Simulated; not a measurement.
# Geometry relaxation of C2H6F2

System: C2H6F2.
Method: RKS PBE0-D4/def2-TZVP.

Figures and captions count atoms from 1; the log counts them from 0 in places.

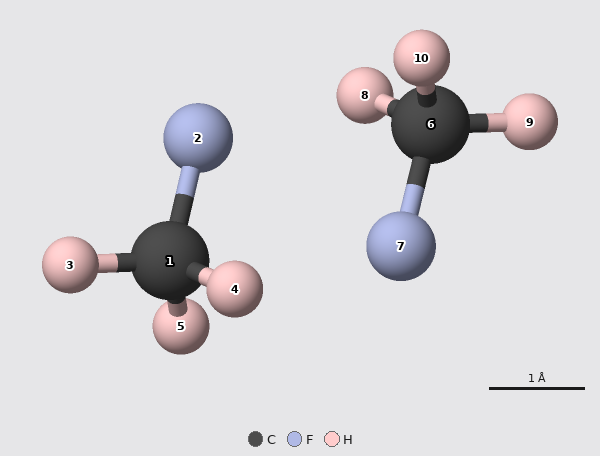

The starting structure (ball-and-stick view, seen at a tilt; atoms are numbered from 1 in the order of the input).

Input file
```yaml
crystal:
  periodic: [false, false, false]
  atoms:
    - {symbol: C, position_ang: [0.028537, 0.077130, -1.803449]}
    - {symbol: F, position_ang: [1.197130, 0.551178, -1.220892]}
    - {symbol: H, position_ang: [-0.436341, 0.880441, -2.416066]}
    - {symbol: H, position_ang: [-0.677421, -0.240094, -1.008288]}
    - {symbol: H, position_ang: [0.263242, -0.788515, -2.460979]}
    - {symbol: C, position_ang: [-0.028398, -0.077727, 1.803419]}
    - {symbol: F, position_ang: [-1.204547, -0.533454, 1.221623]}
    - {symbol: H, position_ang: [0.673067, 0.251440, 1.009052]}
    - {symbol: H, position_ang: [0.437121, -0.895987, 2.395400]}
    - {symbol: H, position_ang: [-0.252390, 0.775788, 2.480181]}
basis:
  gaussian: {orbitals: def2-TZVP}
hamiltonian: {xc: pbe0, dispersion: d4}
relax: {f_tol: 0.005, max_steps: 200}
```

Run on 4 threads of Arm Neoverse V1, 23 GiB of memory available, shared host.

Command:
```bash
dft run in.yaml --threads 4 --pin off --events-out ev --progress --plain --max-ram 9574MiB
```

Log
```
Functional definition: PBE0
  name "PBE0"
  cite "Adamo & Barone, J. Chem. Phys. 110, 6158 (1999) doi:10.1063/1.478522"
  cite "Perdew, Burke & Ernzerhof, Phys. Rev. Lett. 77, 3865 (1996) doi:10.1103/PhysRevLett.77.3865"
  parent pbe
  parameter a = 0.25
  parameter kappa = 0.804
  parameter beta = 0.06672455060314922
  exchange = (1 - a)*pbe_x(kappa = kappa, mu = beta*pi^2/3) + a*exact_x
  correlation = pbe_c(beta = beta)
936 factors; their error is unknown
mean field evaluation 1: about -7596.8162 eV, gradient 4.2e1 eV
mean field evaluation 2: about -7597.0796 eV, gradient 4.1e1 eV
mean field evaluation 4: about -7600.3567 eV, gradient 2.0e0 eV
mean field evaluation 8: about -7600.3653 eV, gradient 1.3e-2 eV
mean field evaluation 16: about -7600.3740 eV, gradient 4.2e-5 eV
mean field -7600.37404433 eV, -279.3085944104 hartree, gradient 4.2e-5 eV, S^2 0.000000; 0 other end points of the search recorded, 0 dependent functions left out
the calculation of the forces begins
reference -7600.37407317 eV, -279.3085954704 hartree; 18, 18 occupied and 142, 142 virtual orbitals, 936 factors
relax step   1: F+E_penalty+E_count = -7600.45105404 eV  Δ(F+E_penalty+E_count) = +0.000e0 eV  max|allowed force component| = 5.046e-1 eV/Å  Δτ_max = 0.0000 Å  (26 SCF iters, accepted)
these checks for a lower state are left out or cut short: starts, cluster_reference, orbital_swaps, neighbouring_geometries, increment
936 factors; their error is unknown
mean field -7600.43003056 eV, -279.3106518665 hartree, gradient 2.2e-5 eV, S^2 0.000000; 0 other end points of the search recorded, 0 dependent functions left out
the calculation of the forces begins
reference -7600.43005910 eV, -279.3106529152 hartree; 18, 18 occupied and 142, 142 virtual orbitals, 936 factors
relax step   2: F+E_penalty+E_count = -7600.50252493 eV  Δ(F+E_penalty+E_count) = -5.147e-2 eV  max|allowed force component| = 1.495e-1 eV/Å  Δτ_max = 0.1295 Å  (29 SCF iters, accepted)
these checks for a lower state are left out or cut short: starts, cluster_reference, orbital_swaps, neighbouring_geometries, increment
936 factors; their error is unknown
mean field -7600.43358495 eV, -279.3107824879 hartree, gradient 2.1e-5 eV, S^2 0.000000; 0 other end points of the search recorded, 0 dependent functions left out
the calculation of the forces begins
reference -7600.43361366 eV, -279.3107835431 hartree; 18, 18 occupied and 142, 142 virtual orbitals, 936 factors
relax step   3: F+E_penalty+E_count = -7600.50743709 eV  Δ(F+E_penalty+E_count) = -4.912e-3 eV  max|allowed force component| = 1.383e-2 eV/Å  Δτ_max = 0.0651 Å  (28 SCF iters, accepted)
these checks for a lower state are left out or cut short: starts, cluster_reference, orbital_swaps, neighbouring_geometries, increment
936 factors; their error is unknown
mean field evaluation 32: about -7600.4178 eV, gradient 1.2e0 eV
mean field -7600.43419389 eV, -279.3108048662 hartree, gradient 2.1e-5 eV, S^2 0.000000; 0 other end points of the search recorded, 0 dependent functions left out
the calculation of the forces begins
reference -7600.43422268 eV, -279.3108059242 hartree; 18, 18 occupied and 142, 142 virtual orbitals, 936 factors
relax step   4: F+E_penalty+E_count = -7600.50781290 eV  Δ(F+E_penalty+E_count) = -3.758e-4 eV  max|allowed force component| = 5.107e-3 eV/Å  Δτ_max = 0.0247 Å  (28 SCF iters, accepted)
these checks for a lower state are left out or cut short: starts, cluster_reference, orbital_swaps, neighbouring_geometries, increment
936 factors; their error is unknown
mean field -7600.43446465 eV, -279.3108148162 hartree, gradient 2.1e-5 eV, S^2 0.000000; 0 other end points of the search recorded, 0 dependent functions left out
the calculation of the forces begins
reference -7600.43449350 eV, -279.3108158766 hartree; 18, 18 occupied and 142, 142 virtual orbitals, 936 factors
relax step   5: F+E_penalty+E_count = -7600.50799576 eV  Δ(F+E_penalty+E_count) = -1.829e-4 eV  max|allowed force component| = 1.313e-2 eV/Å  Δτ_max = 0.0329 Å  (28 SCF iters, accepted)
these checks for a lower state are left out or cut short: starts, cluster_reference, orbital_swaps, neighbouring_geometries, increment
936 factors; their error is unknown
mean field -7600.43448342 eV, -279.3108155062 hartree, gradient 2.1e-5 eV, S^2 0.000000; 0 other end points of the search recorded, 0 dependent functions left out
the calculation of the forces begins
reference -7600.43451228 eV, -279.3108165666 hartree; 18, 18 occupied and 142, 142 virtual orbitals, 936 factors
relax step   6: F+E_penalty+E_count = -7600.50800456 eV  Δ(F+E_penalty+E_count) = -8.797e-6 eV  max|allowed force component| = 6.078e-3 eV/Å  Δτ_max = 0.0013 Å  (30 SCF iters, accepted)
these checks for a lower state are left out or cut short: starts, cluster_reference, orbital_swaps, neighbouring_geometries, increment
936 factors; their error is unknown
mean field -7600.43448730 eV, -279.3108156487 hartree, gradient 2.1e-5 eV, S^2 0.000000; 0 other end points of the search recorded, 0 dependent functions left out
the calculation of the forces begins
reference -7600.43451616 eV, -279.3108167092 hartree; 18, 18 occupied and 142, 142 virtual orbitals, 936 factors
relax step   7: F+E_penalty+E_count = -7600.50800684 eV  Δ(F+E_penalty+E_count) = -2.286e-6 eV  max|allowed force component| = 2.026e-4 eV/Å  Δτ_max = 0.0011 Å  (30 SCF iters, accepted)
936 factors; their error is unknown
mean field evaluation 64: about -7600.4345 eV, gradient 3.7e-3 eV
```

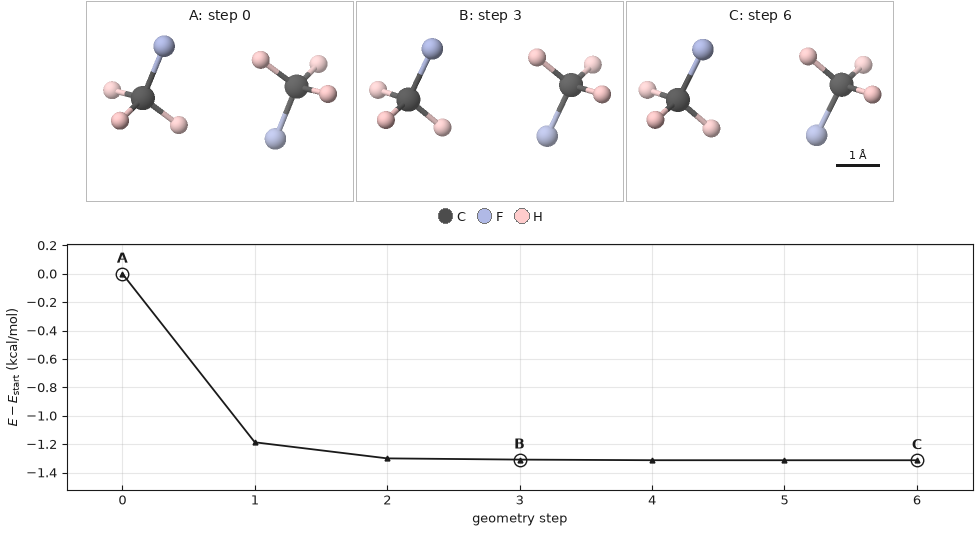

Frames of the relaxation (ball-and-stick view, seen at a tilt) above the curves, on which the letters mark them (the first geometry is step 0 here and step 1 in the log).

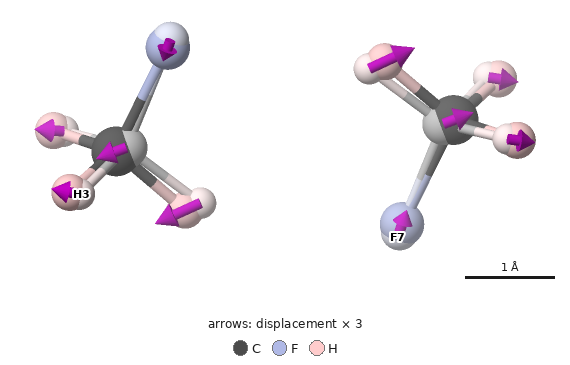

Start (faint) and end (solid) with the displacements as pink arrows, magnified 3 times (ball-and-stick view, seen at a tilt). The two geometries are laid on each other by the best rigid fit. The largest moves after the best rigid fit, 0.19 Å, are those of H4 and H8. Largest moves by element: H 0.19 Å, C 0.12 Å, F 0.09 Å. Among the contacts that change: C1–H3 1.112 → 1.092 Å, C1–F2 1.389 → 1.383 Å. After 6 geometry steps the energy has fallen by 1.31 kcal/mol. The largest force component goes from 0.5 to 0.0002 eV/Å. (Atoms are counted from 1 in the order of the input.)

```
mean field -7600.43448730 eV, -279.3108156487 hartree, gradient 2.1e-5 eV, S^2 0.000000; 1 other end points of the search recorded, 0 dependent functions left out
the calculation of the forces begins
reference -7600.43451616 eV, -279.3108167092 hartree; 18, 18 occupied and 142, 142 virtual orbitals, 936 factors
Total energy: -7600.50803570 eV, -279.3135185027 hartree
Atom 0 at    -0.002999     0.068753    -1.921764 Å, force    -0.000203    -0.000077     0.000178 eV/Å
Atom 1 at     1.121261     0.517248    -1.253445 Å, force     0.000008    -0.000063     0.000042 eV/Å
Atom 2 at    -0.404888     0.888210    -2.521266 Å, force     0.000006     0.000114     0.000019 eV/Å
Atom 3 at    -0.740124    -0.260481    -1.188209 Å, force     0.000141     0.000054    -0.000151 eV/Å
Atom 4 at     0.282712    -0.761700    -2.570726 Å, force    -0.000005    -0.000028    -0.000106 eV/Å
Atom 5 at     0.003195    -0.069185     1.921748 Å, force     0.000200     0.000093    -0.000182 eV/Å
Atom 6 at    -1.125531    -0.506888     1.253801 Å, force     0.000039    -0.000069    -0.000038 eV/Å
Atom 7 at     0.736781     0.268615     1.188541 Å, force    -0.000119    -0.000101     0.000144 eV/Å
Atom 8 at     0.407101    -0.897270     2.507898 Å, force     0.000022    -0.000015     0.000119 eV/Å
Atom 9 at    -0.277507     0.752898     2.583423 Å, force    -0.000091     0.000092    -0.000025 eV/Å
Dipole moment:     0.001157    -0.002799    -0.000093 e Å
```

Trajectory as extended XYZ (Å, eV, eV/Å), 7 frames, from step=1 to step=7
```
10
Properties=species:S:1:pos:R:3:forces:R:3 step=1 energy=-7600.45105
C     0.0285    0.0771   -1.8034   -0.4673  -0.1887  -0.2772
F     1.1971    0.5512   -1.2209   -0.3155  -0.1254  -0.2242
H    -0.4363    0.8804   -2.4161    0.3593  -0.3803   0.3903
H    -0.6774   -0.2401   -1.0083    0.4440   0.1971  -0.4150
H     0.2632   -0.7885   -2.4610   -0.0127   0.5046   0.4144
C    -0.0284   -0.0777    1.8034    0.4758   0.1801   0.2768
F    -1.2045   -0.5335    1.2216    0.3172   0.1208   0.2216
H     0.6731    0.2514    1.0091   -0.4455  -0.2026   0.4132
H     0.4371   -0.8960    2.3954   -0.3606   0.3909  -0.3767
H    -0.2524    0.7758    2.4802    0.0054  -0.4963  -0.4232
10
Properties=species:S:1:pos:R:3:forces:R:3 step=2 energy=-7600.50252
C     0.0210    0.0782   -1.9209   -0.0959  -0.0380  -0.0798
F     1.1796    0.5476   -1.3276   -0.0796  -0.0330  -0.0208
H    -0.4210    0.8834   -2.5221    0.0855  -0.1337   0.1111
H    -0.6787   -0.2360   -1.1377    0.1090   0.0487  -0.1121
H     0.2729   -0.7729   -2.5668   -0.0333   0.1495   0.1186
C    -0.0207   -0.0790    1.9209    0.0992   0.0363   0.0796
F    -1.1868   -0.5303    1.3282    0.0791   0.0312   0.0199
H     0.6742    0.2471    1.1383   -0.1094  -0.0505   0.1122
H     0.4219   -0.8984    2.5021   -0.0859   0.1365  -0.1070
H    -0.2626    0.7604    2.5857    0.0313  -0.1470  -0.1215
10
Properties=species:S:1:pos:R:3:forces:R:3 step=3 energy=-7600.50744
C     0.0084    0.0723   -1.8993   -0.0104  -0.0040   0.0061
F     1.1507    0.5331   -1.2712   -0.0007  -0.0006   0.0061
H    -0.4132    0.8813   -2.4986   -0.0036   0.0134  -0.0091
H    -0.7073   -0.2480   -1.1407    0.0031   0.0014  -0.0006
H     0.2765   -0.7670   -2.5436    0.0069  -0.0118  -0.0102
C    -0.0081   -0.0730    1.8993    0.0106   0.0053  -0.0057
F    -1.1574   -0.5167    1.2718    0.0003   0.0001  -0.0063
H     0.7030    0.2584    1.1412   -0.0031  -0.0013   0.0005
H     0.4146   -0.8952    2.4795    0.0036  -0.0138   0.0091
H    -0.2672    0.7549    2.5616   -0.0067   0.0114   0.0100
10
Properties=species:S:1:pos:R:3:forces:R:3 step=4 energy=-7600.50781
C     0.0040    0.0709   -1.9106   -0.0016  -0.0006   0.0043
F     1.1393    0.5279   -1.2668   -0.0044  -0.0021   0.0028
H    -0.4101    0.8838   -2.5104   -0.0008   0.0039  -0.0048
H    -0.7200   -0.2526   -1.1615    0.0015   0.0006   0.0004
H     0.2796   -0.7654   -2.5561    0.0021  -0.0031  -0.0051
C    -0.0037   -0.0716    1.9105    0.0017   0.0011  -0.0041
F    -1.1458   -0.5122    1.2673    0.0043   0.0016  -0.0029
H     0.7159    0.2626    1.1619   -0.0015  -0.0006  -0.0004
H     0.4117   -0.8969    2.4922    0.0008  -0.0040   0.0048
H    -0.2709    0.7538    2.5733   -0.0021   0.0031   0.0049
10
Properties=species:S:1:pos:R:3:forces:R:3 step=5 energy=-7600.50800
C    -0.0028    0.0687   -1.9212    0.0061   0.0026   0.0080
F     1.1218    0.5188   -1.2536   -0.0128  -0.0053  -0.0072
H    -0.4052    0.8873   -2.5216    0.0017  -0.0031   0.0022
H    -0.7396   -0.2601   -1.1868    0.0058   0.0027  -0.0051
H     0.2833   -0.7626   -2.5691   -0.0008   0.0032   0.0020
C     0.0031   -0.0692    1.9212   -0.0064  -0.0021  -0.0080
F    -1.1272   -0.5058    1.2541    0.0131   0.0048   0.0072
H     0.7359    0.2691    1.1871   -0.0059  -0.0025   0.0051
H     0.4073   -0.8983    2.5058   -0.0018   0.0030  -0.0018
H    -0.2766    0.7523    2.5841    0.0011  -0.0032  -0.0025
10
Properties=species:S:1:pos:R:3:forces:R:3 step=6 energy=-7600.50800
C    -0.0030    0.0687   -1.9217    0.0060   0.0024   0.0042
F     1.1213    0.5179   -1.2535   -0.0053  -0.0022  -0.0029
H    -0.4049    0.8878   -2.5216   -0.0003  -0.0007  -0.0002
H    -0.7400   -0.2603   -1.1878    0.0002   0.0001  -0.0009
H     0.2831   -0.7621   -2.5700   -0.0008   0.0004  -0.0002
C     0.0032   -0.0692    1.9217   -0.0061  -0.0024  -0.0042
F    -1.1261   -0.5063    1.2539    0.0054   0.0020   0.0029
H     0.7364    0.2689    1.1882   -0.0002  -0.0001   0.0009
H     0.4072   -0.8978    2.5070    0.0002   0.0008   0.0003
H    -0.2771    0.7526    2.5839    0.0008  -0.0003   0.0001
10
Properties=species:S:1:pos:R:3:forces:R:3 step=7 energy=-7600.50801
C    -0.0030    0.0688   -1.9218   -0.0002  -0.0001   0.0002
F     1.1213    0.5172   -1.2534    0.0000  -0.0001   0.0000
H    -0.4049    0.8882   -2.5213    0.0000   0.0001   0.0000
H    -0.7401   -0.2605   -1.1882    0.0001   0.0001  -0.0002
H     0.2827   -0.7617   -2.5707    0.0000   0.0000  -0.0001
C     0.0032   -0.0692    1.9217    0.0002   0.0001  -0.0002
F    -1.1255   -0.5069    1.2538    0.0000  -0.0001   0.0000
H     0.7368    0.2686    1.1885   -0.0001  -0.0001   0.0001
H     0.4071   -0.8973    2.5079    0.0000   0.0000   0.0001
H    -0.2775    0.7529    2.5834   -0.0001   0.0001   0.0000
```

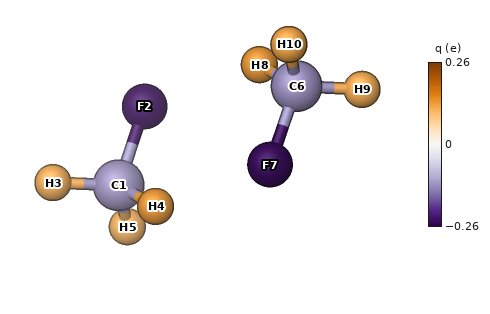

Mulliken charges, as the colour of each atom (ball-and-stick view, seen at a tilt; atoms are numbered from 1 in the order of the input; Mulliken charges depend strongly on the basis). By element: C −0.13, F −0.25 and H +0.12 to +0.14 e.

Key numbers

```csv
quantity,value
outcome,converged
total energy,−7600.5080 eV
mean-field energy,−7600.4345 eV
dispersion energy,−0.0735 eV
SCF solution under orbital rotations,stable
largest force (length of the vector) at the end,under 0.001 eV/Å
dipole moment,0.01 D
wall time,11 s (CPU time 39 s)
peak memory,0.29 GiB
```
